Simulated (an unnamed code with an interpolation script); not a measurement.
# Density of states of Ge₃N₄: LDA and G₀W₀

Ge₃N₄ (space group I4̄3d, No. 220), a = 6.865 Å. LDA levels and G₀W₀ quasiparticle levels, both computed with an electronic-structure code and interpolated to a dense mesh through Wannier functions; each level is drawn as a Gaussian (σ = 0.27 eV), and only the bands next to the gap are shown, the empty ones as far up as the interpolation can be trusted.

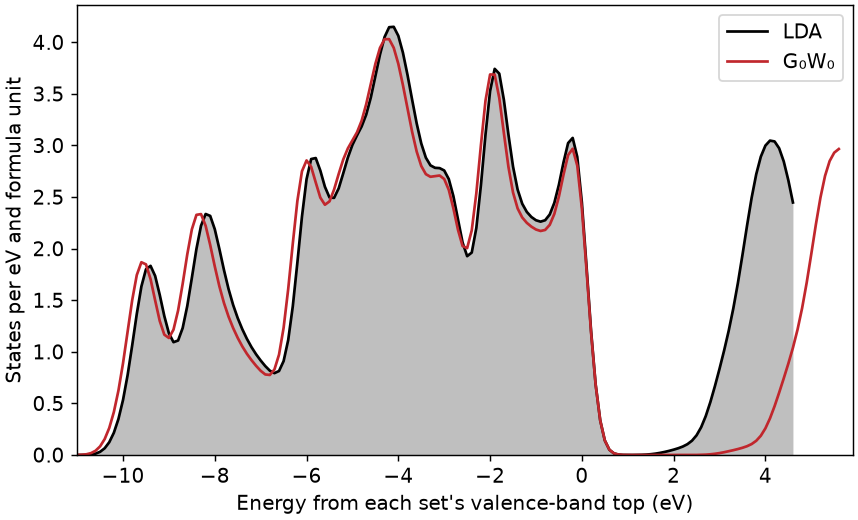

The quasiparticle correction widens the gap from 1.62 to 2.94 eV. The filled bands in the plot are 10.21 eV wide in LDA and 10.33 eV in G₀W₀. With larger bases and denser meshes the G₀W₀ gap would still shift a little. It also depends on the LDA levels that it starts from.

Wall times in the study that this comes from, which may hold more runs than are used here (LDA, Ge3N4, 14 atoms, k-mesh 4×4×4, cutoff 420 eV), all on 1 × NVIDIA GB200 (shared by up to 2 runs) with 16 threads of Arm Neoverse V2, shared host:

| run | empty bands | screening cutoff | frequencies | wall time |
| --- | --- | --- | --- | --- |
| SCF and Wannier overlaps | – | – | – | 2.3 min |
| G0W0 | 1198 | 220 eV | contour deformation | 82 s |
